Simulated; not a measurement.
# MoSe₂: does the functional matter for S of electrons?

MoSe₂, hexagonal, space group P6₃/mmc (No. 194), with a = 3.288 Å and c = 12.900 Å. The same cell, computed in the unnamed code with PBEsol, r²SCAN, PBE and LDA; rigid bands, constant relaxation time.

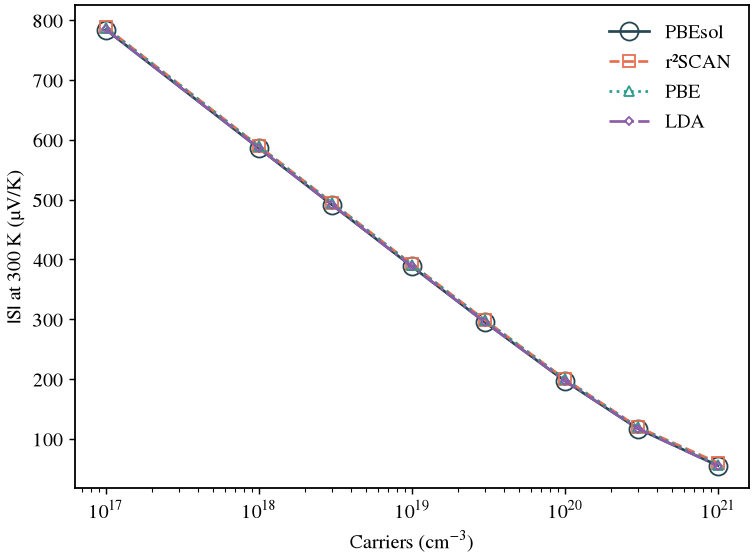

```
functional  gap (eV)  |S| at 10²⁰ cm⁻³ (µV/K)
    PBEsol      0.79                      197
    r²SCAN      0.94                      200
       PBE      0.82                      199
       LDA      0.77                      197
```

The gap ranges from 0.77 to 0.94 eV, but |S| of electrons at 10²⁰ cm⁻³ differs by only 3 µV/K: with one kind of carrier S depends on the shape of its own band edge, not on the gap. The runs have no spin–orbit coupling.

Measured cost of this study's runs, whether or not they are used above (MoSe2, 6 atoms), all on 4 threads of Arm Neoverse V2, shared host:

| program | run | level | k-mesh | cutoff | dense mesh | runs | wall time |
| --- | --- | --- | --- | --- | --- | --- | --- |
| unnamed code | SCF | PBEsol | 6×6×2 | 420 eV | – | 1 | 1.2 s |
| unnamed code | relaxation of atoms | PBEsol | 9×9×2 | 420 eV | – | 1 | 10 s |
| unnamed code | SCF, dense-mesh levels and bands, from a saved state | PBEsol | 9×9×2 | 420 eV | 18×18×4 | 1 | 9.6 s |
| unnamed code | SCF and states at listed k-points, from a saved state | PBEsol | 9×9×2 | 420 eV | – | 3 | 2.5 to 13 s each |
| unnamed code | SCF | PBE, spin-orbit | 9×9×2 | 420 eV | – | 1 | 20 s |
| unnamed code | SCF, dense-mesh levels and bands, from a saved state | PBE, spin-orbit | 9×9×2 | 420 eV | 18×18×4 | 1 | 2.8 min |
| unnamed code | SCF and states at listed k-points, from a saved state | PBE, spin-orbit | 9×9×2 | 420 eV | – | 3 | 32 s to 3.8 min each |
| BoltzTraP2 | BoltzTraP2 interpolation and integration | PBE, spin-orbit | – | – | 18×18×4 | 1 | 4.1 s |
| unnamed code | SCF | r2SCAN | 9×9×2 | 500 eV | – | 1 | 4.8 s |
| unnamed code | SCF, dense-mesh levels and bands, from a saved state | r2SCAN | 9×9×2 | 500 eV | 18×18×4 | 1 | 16 s |
| unnamed code | SCF and states at listed k-points, from a saved state | r2SCAN | 9×9×2 | 500 eV | – | 3 | 4.7 to 22 s each |
| unnamed code | SCF | PBE | 9×9×2 | 420 eV | – | 1 | 2.2 s |
| unnamed code | SCF, dense-mesh levels and bands, from a saved state | PBE | 9×9×2 | 420 eV | 18×18×4 | 1 | 9.4 s |
| unnamed code | SCF and states at listed k-points, from a saved state | PBE | 9×9×2 | 420 eV | – | 3 | 2.4 to 12 s each |
| unnamed code | SCF | LDA | 9×9×2 | 420 eV | – | 1 | 2.2 s |
| unnamed code | SCF, dense-mesh levels and bands, from a saved state | LDA | 9×9×2 | 420 eV | 18×18×4 | 1 | 9.4 s |
| unnamed code | SCF and states at listed k-points, from a saved state | LDA | 9×9×2 | 420 eV | – | 3 | 2.4 to 12 s each |
